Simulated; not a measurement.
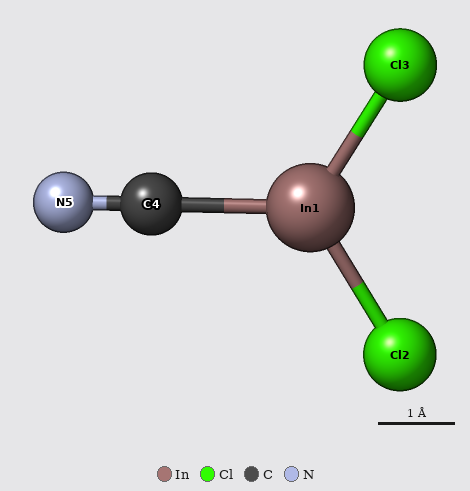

Fig. 1: The structure as given in the input (ball-and-stick view, seen at a tilt; atoms are numbered from 1 in the order of the input). Sticks mark near contacts.

# Run report: CCl2InN, molecular dynamics

The run: molecular dynamics of CCl2InN (InCl2(CN)). Method and program: RKS r2SCAN-d3bj/def2-SVP.

The geometry comes from this level: PBE0-D4/def2-SVP. Figures and captions count atoms from 1; the log counts them from 0 in places.

### The input
```yaml
crystal:
  periodic: [false, false, false]
  atoms:
    - {symbol: In, position_ang: [0.298501, 0.518153, 0.004714]}
    - {symbol: Cl, position_ang: [2.613162, 0.549147, 0.056595]}
    - {symbol: Cl, position_ang: [-0.828891, 2.540452, -0.017159]}
    - {symbol: C, position_ang: [-0.752133, -1.300927, -0.018889]}
    - {symbol: N, position_ang: [-1.330649, -2.306824, -0.025262]}
basis:
  gaussian: {orbitals: def2-SVP}
hamiltonian: {xc: {name: r2SCAN}, dispersion: d3bj}
md: {timestep: 1 fs, n_steps: 15, ensemble: nve, temperature: 1000, initial_velocities: maxwell_boltzmann, seed: 799}
scf: {omitted_lower_state_checks: [starts]}
```

Launch command:
```bash
dft run in.yaml --threads 4 --pin off --events-out ev --progress --plain --max-ram 3916MiB
```

### The program's output
```
Warning: the engine holds no damping parameters fitted to this dispersion correction and functional, so the run takes those fitted to r2scan beside the three-body term, which d3bj leaves out (hamiltonian.dispersion, under Limitations)
Functional definition: r2SCAN
  name "r2SCAN"
  cite "Furness, Kaplan, Ning, Perdew & Sun, J. Phys. Chem. Lett. 11, 8208 (2020) doi:10.1021/acs.jpclett.0c02405"
  cite "Furness, Kaplan, Ning, Perdew & Sun, J. Phys. Chem. Lett. 11, 9248 (2020) doi:10.1021/acs.jpclett.0c03077"
  parent r2scan
  parameter k0 = 0.174
  parameter k1 = 0.065
  parameter a1 = 4.9479
  exchange = r2scan_x(k0 = k0, k1 = k1, a1 = a1)
  correlation = r2scan_c
these checks for a lower state are left out or cut short: starts
1036 factors; their error is unknown
mean field evaluation 1: about -32732.0838 eV, gradient 4.4e1 eV
mean field evaluation 2: about -32670.5074 eV, gradient 1.5e2 eV
mean field evaluation 4: about -32736.4290 eV, gradient 1.8e1 eV
mean field evaluation 8: about -32737.1604 eV, gradient 3.4e-2 eV
mean field evaluation 16: about -32737.1169 eV, gradient 2.3e-5 eV
mean field -32737.11685099 eV, -1203.0668542591 hartree, gradient 2.3e-5 eV, S^2 0.000000; 0 other end points of the search recorded, 0 dependent functions left out
the calculation of the forces begins
reference -32737.11686422 eV, -1203.0668547454 hartree; 34, 34 occupied and 56, 56 virtual orbitals, 1036 factors
md step     0: t =     0.00 fs  T =  1000.0 K  F+E_penalty+E_count = -32737.15759610 eV  E_kin = 0.387780 eV  conserved = -32736.76981611 eV  (28 SCF iters)
these checks for a lower state are left out or cut short: starts, cluster_reference, orbital_swaps, neighbouring_geometries, increment
1036 factors; their error is unknown
mean field -32737.11158758 eV, -1203.0666608325 hartree, gradient 2.4e-5 eV, S^2 0.000000; 0 other end points of the search recorded, 0 dependent functions left out
[... from here on the field's lines of each further geometry are left out, up to the last ...]
md step     1: t =     1.00 fs  T =   986.9 K  F+E_penalty+E_count = -32737.15237365 eV  E_kin = 0.382699 eV  conserved = -32736.76967430 eV  (31 SCF iters)
md step     2: t =     2.00 fs  T =   967.1 K  F+E_penalty+E_count = -32737.14458913 eV  E_kin = 0.375015 eV  conserved = -32736.76957403 eV  (31 SCF iters)
md step     3: t =     3.00 fs  T =   944.2 K  F+E_penalty+E_count = -32737.13573857 eV  E_kin = 0.366149 eV  conserved = -32736.76958943 eV  (31 SCF iters)
md step     4: t =     4.00 fs  T =   917.8 K  F+E_penalty+E_count = -32737.12560151 eV  E_kin = 0.355904 eV  conserved = -32736.76969795 eV  (31 SCF iters)
md step     5: t =     5.00 fs  T =   884.0 K  F+E_penalty+E_count = -32737.11258356 eV  E_kin = 0.342786 eV  conserved = -32736.76979803 eV  (31 SCF iters)
md step     6: t =     6.00 fs  T =   839.2 K  F+E_penalty+E_count = -32737.09523350 eV  E_kin = 0.325439 eV  conserved = -32736.76979430 eV  (32 SCF iters)
md step     7: t =     7.00 fs  T =   784.0 K  F+E_penalty+E_count = -32737.07367468 eV  E_kin = 0.304004 eV  conserved = -32736.76967100 eV  (31 SCF iters)
md step     8: t =     8.00 fs  T =   723.0 K  F+E_penalty+E_count = -32737.04984807 eV  E_kin = 0.280352 eV  conserved = -32736.76949620 eV  (31 SCF iters)
md step     9: t =     9.00 fs  T =   663.0 K  F+E_penalty+E_count = -32737.02647461 eV  E_kin = 0.257106 eV  conserved = -32736.76936867 eV  (31 SCF iters)
md step    10: t =    10.00 fs  T =   609.1 K  F+E_penalty+E_count = -32737.00553147 eV  E_kin = 0.236178 eV  conserved = -32736.76935306 eV  (31 SCF iters)
md step    11: t =    11.00 fs  T =   561.7 K  F+E_penalty+E_count = -32736.98725607 eV  E_kin = 0.217817 eV  conserved = -32736.76943918 eV  (32 SCF iters)
md step    12: t =    12.00 fs  T =   517.7 K  F+E_penalty+E_count = -32736.97031689 eV  E_kin = 0.200772 eV  conserved = -32736.76954516 eV  (32 SCF iters)
md step    13: t =    13.00 fs  T =   473.3 K  F+E_penalty+E_count = -32736.95308548 eV  E_kin = 0.183517 eV  conserved = -32736.76956848 eV  (32 SCF iters)
md step    14: t =    14.00 fs  T =   427.4 K  F+E_penalty+E_count = -32736.93520281 eV  E_kin = 0.165740 eV  conserved = -32736.76946250 eV  (32 SCF iters)
the calculation of the forces begins
reference -32736.87712633 eV, -1203.0580445404 hartree; 34, 34 occupied and 56, 56 virtual orbitals, 1036 factors
these checks for a lower state are left out or cut short: starts
1036 factors; their error is unknown
mean field -32736.87711311 eV, -1203.0580440545 hartree, gradient 2.1e-5 eV, S^2 0.000000; 0 other end points of the search recorded, 0 dependent functions left out
the calculation of the forces begins
reference -32736.87712633 eV, -1203.0580445404 hartree; 34, 34 occupied and 56, 56 virtual orbitals, 1036 factors
md step    15: t =    15.00 fs  T =   384.2 K  F+E_penalty+E_count = -32736.91826506 eV  E_kin = 0.148979 eV  conserved = -32736.76928621 eV  (14 SCF iters)
```

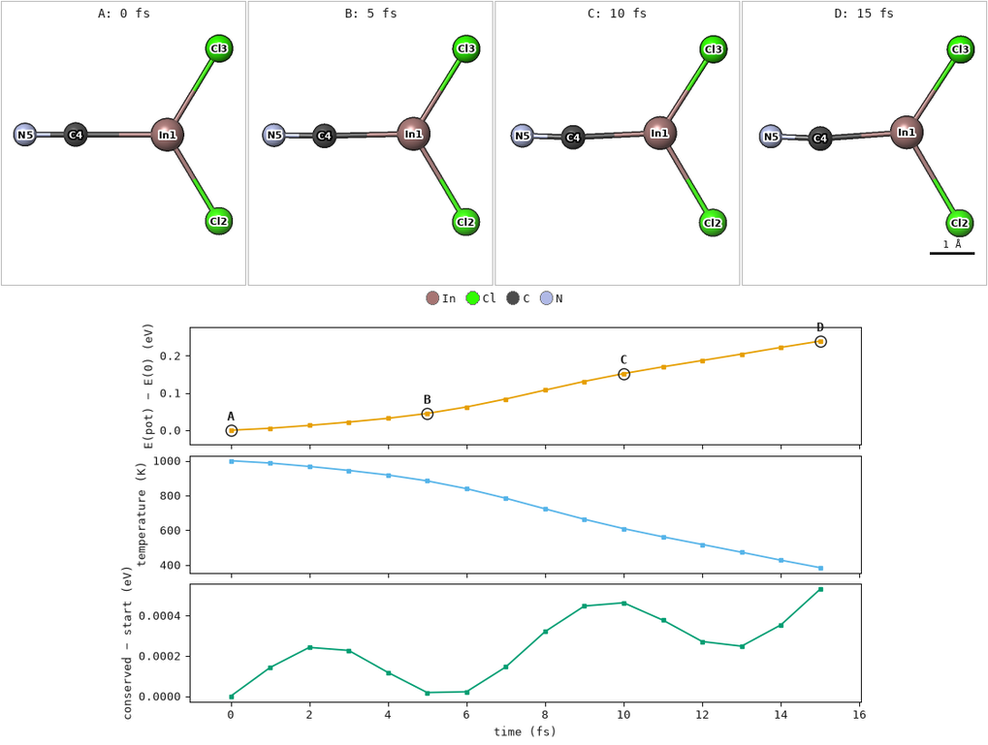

Fig. 2: Frames of the molecular dynamics (ball-and-stick, seen on its broad side) above the curves, on which the letters mark them. The trajectory kept here has 16 frames over 15 fs. The temperature starts at 1000 K, ranges from 384 to 1000 K and averages 545 K over the second half. The potential energy ends 0.239 eV above its first value. The conserved quantity stays within 0.00053 eV. After an unweighted best fit of the last frame on the first, the root-mean-square displacement is 0.09 Å.

```
Total energy: -32736.91827828 eV, -1203.0595568465 hartree
Atom 0 at     0.246452     0.513244    -0.015092 Å, force     2.423859     1.202296     0.215479 eV/Å
Atom 1 at     2.663776     0.524154     0.074223 Å, force    -1.096349     0.053531    -0.105512 eV/Å
Atom 2 at    -0.793456     2.540665     0.000144 Å, force    -0.290851     0.533996    -0.063286 eV/Å
Atom 3 at    -0.631937    -1.265889     0.109088 Å, force     0.076926     0.190991     0.133143 eV/Å
Atom 4 at    -1.224842    -2.233909    -0.061050 Å, force    -1.113586    -1.980813    -0.179825 eV/Å
Dipole moment:    -0.082082     0.235580    -0.040455 e Å
Checks for a lower state left out: starts
```

### Trajectory as extended XYZ (Å, eV, eV/Å), 16 frames, from step=0 to step=15
```
5
Properties=species:S:1:pos:R:3:forces:R:3 step=0 time_fs=0.0 energy=-32737.15760 temperature=1000.0
In    0.2985    0.5182    0.0047   -0.0105  -0.0185  -0.0011
Cl    2.6132    0.5491    0.0566    0.0778   0.0056   0.0013
Cl   -0.8289    2.5405   -0.0172   -0.0344   0.0702  -0.0011
C    -0.7521   -1.3009   -0.0189    0.2979   0.5152   0.0087
N    -1.3306   -2.3068   -0.0253   -0.3308  -0.5725  -0.0077
5
Properties=species:S:1:pos:R:3:forces:R:3 step=1 time_fs=1.0 energy=-32737.15237 temperature=986.9
In    0.2944    0.5175    0.0033    0.2070   0.0598   0.0223
Cl    2.6174    0.5474    0.0578   -0.0405   0.0084  -0.0057
Cl   -0.8263    2.5400   -0.0160   -0.0559   0.1081  -0.0057
C    -0.7433   -1.2975   -0.0100    0.4623   0.8240  -0.0007
N    -1.3218   -2.2987   -0.0278   -0.5729  -1.0003  -0.0103
5
Properties=species:S:1:pos:R:3:forces:R:3 step=2 time_fs=2.0 energy=-32737.14459 temperature=967.1
In    0.2903    0.5168    0.0020    0.4268   0.1536   0.0448
Cl    2.6216    0.5457    0.0591   -0.1540   0.0114  -0.0128
Cl   -0.8237    2.5395   -0.0148   -0.0770   0.1460  -0.0102
C    -0.7340   -1.2935   -0.0011    0.5184   0.9398  -0.0046
N    -1.3134   -2.2912   -0.0303   -0.7143  -1.2508  -0.0172
5
Properties=species:S:1:pos:R:3:forces:R:3 step=3 time_fs=3.0 energy=-32737.13574 temperature=944.2
In    0.2862    0.5162    0.0006    0.6496   0.2658   0.0660
Cl    2.6258    0.5440    0.0603   -0.2620   0.0148  -0.0200
Cl   -0.8211    2.5391   -0.0136   -0.0975   0.1837  -0.0147
C    -0.7243   -1.2887    0.0077    0.4396   0.8190  -0.0102
N    -1.3055   -2.2847   -0.0328   -0.7298  -1.2833  -0.0211
5
Properties=species:S:1:pos:R:3:forces:R:3 step=4 time_fs=4.0 energy=-32737.12560 temperature=917.8
In    0.2822    0.5155   -0.0008    0.8744   0.3964   0.0853
Cl    2.6300    0.5423    0.0616   -0.3643   0.0184  -0.0274
Cl   -0.8185    2.5387   -0.0124   -0.1173   0.2212  -0.0192
C    -0.7143   -1.2833    0.0166    0.2305   0.4716  -0.0239
N    -1.2981   -2.2790   -0.0354   -0.6234  -1.1077  -0.0149
5
Properties=species:S:1:pos:R:3:forces:R:3 step=5 time_fs=5.0 energy=-32737.11258 temperature=884.0
In    0.2782    0.5150   -0.0021    1.0984   0.5419   0.1025
Cl    2.6340    0.5406    0.0628   -0.4606   0.0224  -0.0347
Cl   -0.8160    2.5384   -0.0112   -0.1364   0.2580  -0.0236
C    -0.7041   -1.2774    0.0255   -0.0736  -0.0402  -0.0488
N    -1.2911   -2.2740   -0.0379   -0.4278  -0.7820   0.0046
5
Properties=species:S:1:pos:R:3:forces:R:3 step=6 time_fs=6.0 energy=-32737.09523 temperature=839.2
In    0.2744    0.5144   -0.0035    1.3171   0.6951   0.1173
Cl    2.6379    0.5389    0.0640   -0.5507   0.0264  -0.0422
Cl   -0.8135    2.5382   -0.0100   -0.1548   0.2938  -0.0279
C    -0.6940   -1.2716    0.0343   -0.4178  -0.6211  -0.0829
N    -1.2845   -2.2696   -0.0405   -0.1937  -0.3942   0.0358
5
Properties=species:S:1:pos:R:3:forces:R:3 step=7 time_fs=7.0 energy=-32737.07367 temperature=784.0
In    0.2707    0.5139   -0.0048    1.5249   0.8463   0.1298
Cl    2.6416    0.5372    0.0652   -0.6347   0.0304  -0.0496
Cl   -0.8110    2.5380   -0.0088   -0.1725   0.3285  -0.0322
C    -0.6842   -1.2663    0.0430   -0.7414  -1.1676  -0.1205
N    -1.2779   -2.2655   -0.0430    0.0237  -0.0376   0.0726
5
Properties=species:S:1:pos:R:3:forces:R:3 step=8 time_fs=8.0 energy=-32737.04985 temperature=723.0
In    0.2670    0.5135   -0.0062    1.7160   0.9845   0.1405
Cl    2.6452    0.5356    0.0664   -0.7125   0.0343  -0.0570
Cl   -0.8086    2.5380   -0.0077   -0.1896   0.3616  -0.0364
C    -0.6749   -1.2619    0.0517   -0.9908  -1.5890  -0.1536
N    -1.2713   -2.2614   -0.0455    0.1769   0.2085   0.1066
5
Properties=species:S:1:pos:R:3:forces:R:3 step=9 time_fs=9.0 energy=-32737.02647 temperature=663.0
In    0.2636    0.5132   -0.0075    1.8855   1.0997   0.1499
Cl    2.6486    0.5339    0.0676   -0.7843   0.0379  -0.0643
Cl   -0.8063    2.5380   -0.0065   -0.2061   0.3929  -0.0406
C    -0.6665   -1.2589    0.0602   -1.1276  -1.8202  -0.1734
N    -1.2646   -2.2572   -0.0479    0.2325   0.2897   0.1283
5
Properties=species:S:1:pos:R:3:forces:R:3 step=10 time_fs=10.0 energy=-32737.00553 temperature=609.1
In    0.2603    0.5129   -0.0088    2.0300   1.1845   0.1591
Cl    2.6517    0.5323    0.0687   -0.8503   0.0412  -0.0715
Cl   -0.8040    2.5381   -0.0054   -0.2220   0.4220  -0.0446
C    -0.6590   -1.2572    0.0686   -1.1317  -1.8282  -0.1725
N    -1.2578   -2.2527   -0.0502    0.1741   0.1806   0.1294
5
Properties=species:S:1:pos:R:3:forces:R:3 step=11 time_fs=11.0 energy=-32736.98726 temperature=561.7
In    0.2571    0.5128   -0.0101    2.1488   1.2359   0.1688
Cl    2.6547    0.5306    0.0699   -0.9106   0.0440  -0.0786
Cl   -0.8017    2.5384   -0.0042   -0.2374   0.4490  -0.0485
C    -0.6524   -1.2571    0.0768   -1.0042  -1.6150  -0.1462
N    -1.2508   -2.2481   -0.0524    0.0034  -0.1139   0.1045
5
Properties=species:S:1:pos:R:3:forces:R:3 step=12 time_fs=12.0 energy=-32736.97032 temperature=517.7
In    0.2542    0.5127   -0.0114    2.2435   1.2559   0.1793
Cl    2.6573    0.5290    0.0710   -0.9654   0.0466  -0.0855
Cl   -0.7995    2.5387   -0.0031   -0.2520   0.4737  -0.0523
C    -0.6466   -1.2582    0.0849   -0.7676  -1.2193  -0.0940
N    -1.2438   -2.2436   -0.0546   -0.2585  -0.5569   0.0525
5
Properties=species:S:1:pos:R:3:forces:R:3 step=13 time_fs=13.0 energy=-32736.95309 temperature=473.3
In    0.2514    0.5128   -0.0126    2.3177   1.2509   0.1909
Cl    2.6598    0.5274    0.0721   -1.0147   0.0490  -0.0923
Cl   -0.7974    2.5392   -0.0020   -0.2659   0.4960  -0.0561
C    -0.6414   -1.2603    0.0930   -0.4662  -0.7158  -0.0211
N    -1.2370   -2.2395   -0.0567   -0.5709  -1.0800  -0.0214
5
Properties=species:S:1:pos:R:3:forces:R:3 step=14 time_fs=14.0 energy=-32736.93520 temperature=427.4
In    0.2488    0.5130   -0.0139    2.3762   1.2298   0.2032
Cl    2.6619    0.5257    0.0732   -1.0583   0.0512  -0.0990
Cl   -0.7954    2.5399   -0.0009   -0.2789   0.5162  -0.0597
C    -0.6366   -1.2630    0.1010   -0.1618  -0.2079   0.0605
N    -1.2306   -2.2362   -0.0588   -0.8771  -1.5892  -0.1049
5
Properties=species:S:1:pos:R:3:forces:R:3 step=15 time_fs=15.0 energy=-32736.91827 temperature=384.2
In    0.2465    0.5132   -0.0151    2.4239   1.2023   0.2155
Cl    2.6638    0.5242    0.0742   -1.0963   0.0535  -0.1055
Cl   -0.7935    2.5407    0.0001   -0.2909   0.5340  -0.0633
C    -0.6319   -1.2659    0.1091    0.0769   0.1910   0.1331
N    -1.2248   -2.2339   -0.0611   -1.1136  -1.9808  -0.1798
```

### Summary

- outcome: finished
- mean temperature over the second half: 545 K
- trajectory: 15 steps, 15 fs
- ensemble: nve
- temperature in the input: 1000 K
- time step: 1 fs
- potential energy (last step): −32736.9183 eV
- mean-field energy (last step): −32736.8771 eV
- dispersion energy (last step): −0.0412 eV
- SCF solution under orbital rotations (last step): stable
- largest force (length of the vector) (last step): 2.714 eV/Å
- dipole moment (last step): 1.21 D
- hardware: 4 threads of Arm Neoverse V2, 23 GiB of memory available, shared host
- wall time: 32 s (CPU time 2 min)
- peak memory: 0.17 GiB

### Remarks

The program warns: the dispersion correction has no parameters fitted for this combination and takes those fitted for r2SCAN with other terms. So short a trajectory is not equilibrated.
